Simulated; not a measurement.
# La₂S₂O: crystal structure

La₂S₂O, monoclinic, space group P2₁/c (No. 14); a = 8.720 Å, b = 7.350 Å, c = 7.203 Å and β = 98.0°. The picture shows the structure after relaxing cell and atoms with PBE.

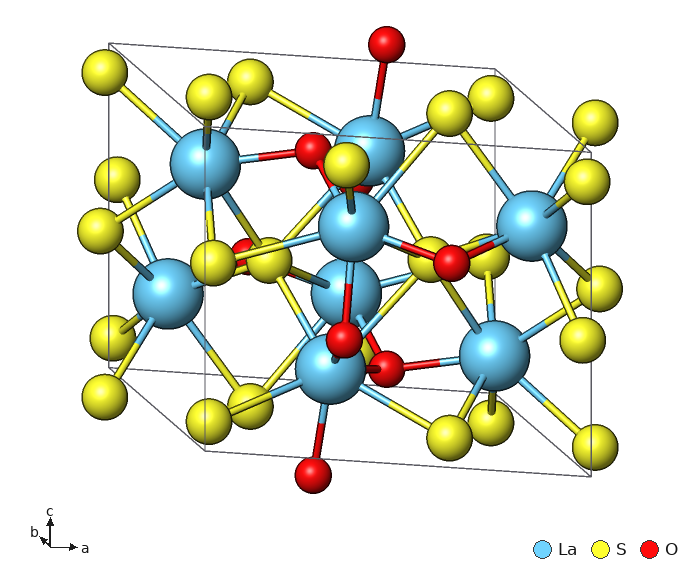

Thin lines mark the conventional cell. Atoms beyond the cell are drawn where they complete the neighbours of those inside.

Of the 8 La atoms in the cell, 4 have six S and one O neighbours, one at 2.39 Å and six at 2.92–3.02 Å. The other 4 have four S and three O neighbours, three at 2.41–2.45 Å and four at 2.95–3.19 Å. Each S is bound to five La. Each O is bound to four La. Taken together, the bonds run through the whole crystal in three dimensions.

With 4 formula units in a cell of 457.2 Å³ the density is 5.20 g/cm³. The run says nothing on whether this crystal structure is the stable one.

Cost of the run (cell relaxation, PBE, La2S2O, 20 atoms, k-mesh 3×4×4, cutoff 420 eV): 52 s of wall time on 4 threads of Intel Xeon Platinum 8375C at 2.90GHz (Ice Lake), shared host.
